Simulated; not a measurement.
# Br vacancy in CsCaBr₃: how the atoms around it move

A Br vacancy in CsCaBr₃, a crystal with space group Pm3̄m: charge state +1, in a supercell of 39 atoms. The atoms were relaxed with LDA.

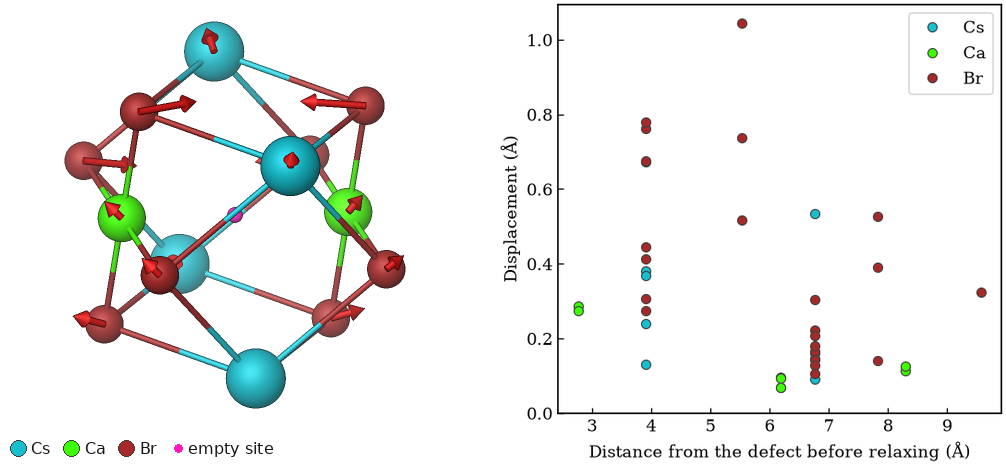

Left: the surroundings of the defect before relaxing, with arrows 2 times as long as the displacements. Right: how far each atom moves.

The nearest neighbours of the empty site are two Ca. Their distance from it grows from 2.76 to 2.97 Å on average. The largest displacement is 1.04 Å; beyond 5.5 Å, half the shortest distance between a defect and its periodic image, no atom moves by more than 0.54 Å.

Cost of the run (relaxation of atoms, LDA, Cs8Ca8Br23, 39 atoms, charge +1, k-mesh 1×1×1, cutoff 420 eV): 47 s of wall time on 4 threads of Intel Xeon Platinum 8488C (Sapphire Rapids), shared host.
